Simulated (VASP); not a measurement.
# CeO₂: density of states by element and shell

CeO₂ (space group Fm3̄m, No. 225), with a = 5.500 Å. Calculated in VASP with the PBE+U functional (9 × 9 × 9 k-points). An effective U acts on Ce f (5 eV). The curves are smoothed (Gaussian, σ = 0.1 eV). Projections count the spheres around the atoms, so they don't add up to the total; percentages are shares of the projected part. Zero is the top of the valence band.

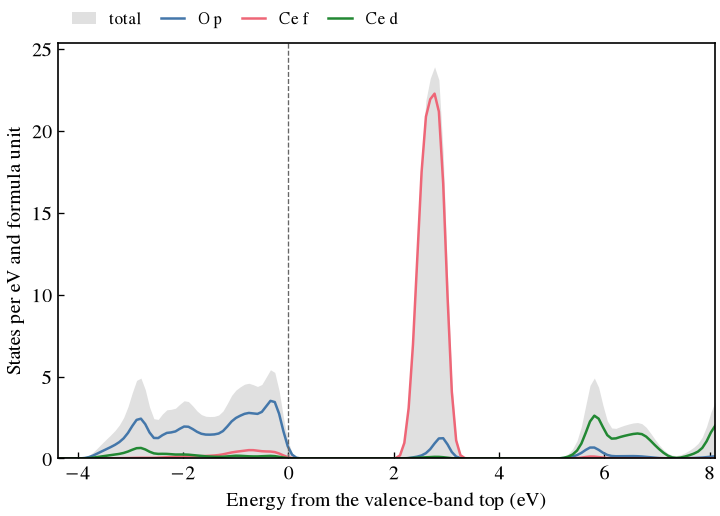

At the top of the valence band, within 1 eV of its edge, the states are mainly O p (83 %) with Ce f (12 %). Above the gap of 2.3 eV, the first 1.5 eV of empty states are nearly all Ce f (96 %). The highest peak of filled states in the plot, at about −0.3 eV, is mostly O p (85 %) with Ce f (11 %).

Spin–orbit coupling is left out; with Ce it would split and shift some states. The cell's volume is 5 % above the measured one.

Run time: 22 s on 8 MPI ranks of Intel Xeon 6975P-C (Granite Rapids), shared host (VASP, SCF and DOS, PBE+U, spin-polarised, CeO2, 3 atoms, k-mesh 9×9×9, cutoff 520 eV).
